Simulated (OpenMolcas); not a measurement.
Multiconfigurational calculation for Ti³⁺

- system: Ti³⁺, among 3 point charges of −1 e at 1.73 Å, trigonal planar (D3h), whose field is part of the energies.
- method: state-averaged CASSCF, active space 1 electron in the shell 3d, basis ANO-RCC-VTZP, DKH2 scalar Hamiltonian, spin-orbit coupling by RASSI with atomic mean-field integrals (OpenMolcas)

## Results in brief

| quantity | value |
| --- | --- |
| outcome | converged |
| energy of the lowest spin-free term | −853.86171 hartree |
| energy of the lowest spin-orbit level | −853.86182 hartree |
| largest spread among components of a term | 0.0 cm⁻¹ |
| hardware | 1 thread of Arm Neoverse V1, 24 GiB of memory available, shared host |
| wall time | 2.1 s |

## Notes

Limits: point charges lack covalency, field too small at true ligand charges.

## Input file
```
&GATEWAY
Coord
1

Ti 0.0 0.0 0.0
Basis=ANO-RCC-VTZP
Group=NoSym
NoMove
AngMom=0.0 0.0 0.0
AMFI
XField
3 Angstrom 0
1.730000 0.000000 0.000000 -1.000000
-0.865000 1.498224 0.000000 -1.000000
-0.865000 -1.498224 0.000000 -1.000000
&SEWARD
&RASSCF
FileOrb=start.orb
Symmetry=1
Spin=2
nActEl=1 0 0
Inactive=9
Ras2=5
CIRoot=5 5 1
SDav=5
CIMx=300
Iter=120 100
PrWF=0.3
OrbListing=Nothing
MaxOrb=0
>>> COPY $Project.JobIph JOB001
&RASSI
NrOfJobIphs=1 5
1 2 3 4 5
IphNames
JOB001
EJob
SpinOrbit
DIPRint=1.0
SOCoupling=1000.0
Subsets=2
Property=9
'ANGMOM' 1 'ANGMOM' 2 'ANGMOM' 3 'MLTPL  1' 1 'MLTPL  1' 2 'MLTPL  1' 3
'AMFI' 1 'AMFI' 2 'AMFI' 3
SOProperty=3
'ANGMOM' 1 'ANGMOM' 2 'ANGMOM' 3
```

The file start.orb holds starting orbitals from an earlier step. A driver script formed the levels outside the program, from RASSI's spin-orbit matrix and the active-space energies, averaged over the components of each term or state.

Launched with:
```bash
OMP_NUM_THREADS=1 MOLCAS_MEM=1689 MOLCAS_PROJECT=a pymolcas a.inp > a.log  # once for each step of the input, in one work folder
```

## Output (extracts)
```
--- SEWARD ---
Basis set label: TI.ANO-RCC...6S5P3D2F1G.

      Electronic valence basis set:
      ------------------
      Associated Effective Charge  22.000000 au
      Associated Actual Charge     22.000000 au
      Nuclear Model: Point charge

      Shell  nPrim  nBasis  Cartesian Spherical Contaminant
         s      21       6        X
         p      15       5        X
         d      10       3                 X
         f       6       2                 X
         g       4       1                 X
                  Relativistic Douglas-Kroll-Hess integrals:
                    - DKH order of Hamiltonian: 2
                    - DKH order of Properties : 0
                  Atomic mean-field integrals
--- RASSCF ---
Wave function specifications:
      -----------------------------

      Number of closed shell electrons          18
      Number of electrons in active shells       1
      Max number of holes in RAS1 space          0
      Max nr of electrons in RAS3 space          0
      Number of inactive orbitals                9
      Number of active orbitals                  5
      Number of secondary orbitals              45
      Spin quantum number                      0.5
      State symmetry                             1
Orbital specifications:
      -----------------------

      Symmetry species                           1
                                                 a
      Frozen orbitals                            0
      Inactive orbitals                          9
      Active orbitals                            5
      RAS1 orbitals                              0
      RAS2 orbitals                              5
      RAS3 orbitals                              0
      Secondary orbitals                        45
      Deleted orbitals                           0
      Number of basis functions                 59
      Number of CSFs                             5
      Number of root(s) required                 5
      Iter CI   SX   CI       RASSCF       Energy    max ROT     max BLB   max BLB  Level Ln srch  Step   QN
          iter iter root      energy       change     param      element    value   shift minimum  type update
 Nr of preliminary CI iterations:   1
        1   1   12    0  -853.75707323    0.00E+00  -2.01E-01*   7  21 1 -2.48E-01*  0.33   0.00    SX    NO
        2   1   11    0  -853.83973583   -8.27E-02* -2.70E-02    9  23 1  6.07E-02*  0.43   0.00    SX    NO
        3   1   10    0  -853.84218184   -2.45E-03* -7.10E-03    7  18 1  5.71E-03*  0.42   0.00    SX    NO
        4   1    9    0  -853.84229700   -1.15E-04* -2.60E-03    9  23 1  2.81E-03*  0.42   0.00    SX    NO
        5   1    8    0  -853.84230594   -8.94E-06* -1.11E-03    7  14 1  7.66E-04*  0.42   1.43    LS   YES
        6   1    7    0  -853.84230683   -8.89E-07* -2.06E-04    8  22 1 -4.76E-04*  0.42   1.00    QN   YES
        7   1    7    0  -853.84230707   -2.39E-07*  6.56E-05    7  14 1  1.50E-04*  0.42   1.17    QN   YES
        8   1    5    0  -853.84230709   -2.68E-08* -1.69E-05    8  10 1 -3.31E-05   0.42   1.23    QN   YES
        9   1    4    0  -853.84230710   -1.63E-09  -7.94E-06    9  20 1  5.32E-06   0.42   1.08    QN   YES
      Convergence after  9 iterations
       10   1    4    0  -853.84230710   -4.57E-11  -7.94E-06    9  20 1  1.58E-06   0.42   1.08    QN   YES
      Natural orbitals and occupation numbers for root  1
      sym 1:   0.000000  -0.000000   1.000000   0.000000   0.000000
      Natural orbitals and occupation numbers for root  2
      sym 1:  -0.000000   1.000000   0.000000   0.000000  -0.000000
      Natural orbitals and occupation numbers for root  3
      sym 1:   0.000000  -0.000000   0.000000   1.000000  -0.000000
::    RASSCF root number  1 Total energy:   -853.86170506
::    RASSCF root number  2 Total energy:   -853.85584943
::    RASSCF root number  3 Total energy:   -853.85584943
::    RASSCF root number  4 Total energy:   -853.81906578
::    RASSCF root number  5 Total energy:   -853.81906578
--- RASSI ---
SPIN-FREE ENERGIES:
  (Shifted by EMIN (a.u.) =       -853.8617050583)

 SF State       Relative EMIN(au)   Rel lowest level(eV)    D:o, cm**(-1)      L_eff

     1             0.0000000000        0.0000000000              0.0000         2.0
     2             0.0058556242        0.1593396517           1285.1610         2.0
     3             0.0058556242        0.1593396517           1285.1610         2.0
     4             0.0426392819        1.1602739689           9358.2407         2.0
     5             0.0426392831        1.1602740012           9358.2409         2.0
     Dipole printing threshold changed to   1.00000000E+00

++ Dipole transition strengths (spin-free states):
   -----------------------------------------------
     for osc. strength at least  1.00000000E+00

  ( Max oscillator strength is only    9.4050953047292986E-006 )
--
Eigenvalues of complex Hamiltonian:
   -----------------------------------
  (Shifted by EMIN (a.u.) =       -853.8617050583)

 SO State       Relative EMIN(au)   Rel lowest level(eV)    D:o, cm**(-1)     J-value

     1            -0.0001138207        0.0000000000              0.0000         1.9
     2            -0.0001138207        0.0000000000              0.0000         1.9
     3             0.0056389710        0.1565414346           1262.5918         2.0
     4             0.0056389710        0.1565414346           1262.5918         2.0
     5             0.0061733412        0.1710823898           1379.8725         1.9
     6             0.0061733412        0.1710823898           1379.8725         1.9
     7             0.0419683730        1.1451148242           9235.9739         1.2
     8             0.0419683730        1.1451148242           9235.9739         1.2
     9             0.0433229489        1.1819747133           9533.2690         1.2
    10             0.0433229489        1.1819747133           9533.2690         1.2
Weights of the five most important spin-orbit-free states for each spin-orbit state.

 SO State  Total energy (au)           Spin-free states, spin, and weights
 -------------------------------------------------------------------------------------------------------
    1        -0.000114       1 0.5  0.9802    2 0.5  0.0099    3 0.5  0.0099    4 0.5  0.0000    5 0.5  0.0000
    2        -0.000114       1 0.5  0.9802    2 0.5  0.0099    3 0.5  0.0099    4 0.5  0.0000    5 0.5  0.0000
    3         0.005639       3 0.5  0.4901    2 0.5  0.4901    1 0.5  0.0198    5 0.5  0.0000    4 0.5  0.0000
    4         0.005639       3 0.5  0.4901    2 0.5  0.4901    1 0.5  0.0198    5 0.5  0.0000    4 0.5  0.0000
    5         0.006173       2 0.5  0.4998    3 0.5  0.4998    4 0.5  0.0002    5 0.5  0.0002    1 0.5  0.0000
    6         0.006173       2 0.5  0.4998    3 0.5  0.4998    4 0.5  0.0002    5 0.5  0.0002    1 0.5  0.0000
    7         0.041968       4 0.5  0.4998    5 0.5  0.4998    3 0.5  0.0002    2 0.5  0.0002    1 0.5  0.0000
    8         0.041968       4 0.5  0.4998    5 0.5  0.4998    3 0.5  0.0002    2 0.5  0.0002    1 0.5  0.0000
    9         0.043323       5 0.5  0.5000    4 0.5  0.5000    3 0.5  0.0000    2 0.5  0.0000    1 0.5  0.0000
   10         0.043323       5 0.5  0.5000    4 0.5  0.5000    3 0.5  0.0000    2 0.5  0.0000    1 0.5  0.0000
 -------------------------------------------------------------------------------------------------------
```

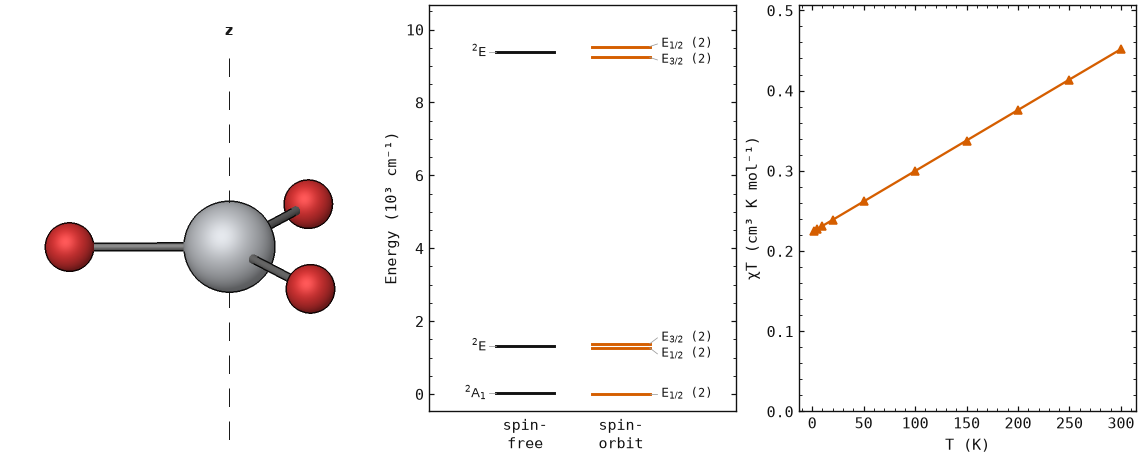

Figure 1. Ti³⁺ (3d) among 3 point charges of −1 e at 1.73 Å, arranged as: trigonal planar (D3h), with its levels and susceptibility. Labels give the representation in O, Td, D4 or D3 as the site allows (double group for half-integer spin) where it could be assigned and, in brackets, the degeneracy; spin-free states, where drawn, share the zero of the spin-orbit levels. Powder susceptibility by Van Vleck's formula. The ground level is E₁/₂, a Kramers doublet, 100 % from states of spin multiplicity 2. Its principal g values are 1.29, 1.29 and 1.96. The next level lies at 1,260 cm⁻¹ (E₁/₂). The lowest spin-free state is ²A₁, from the free-ion D term; of the same spin there follow at 1,290 cm⁻¹ (²E) and 9,360 cm⁻¹ (²E) above it. χT is 0.225 cm³ K mol⁻¹ at 2 K and 0.452 at 300 K, an effective moment of 1.90 μB.
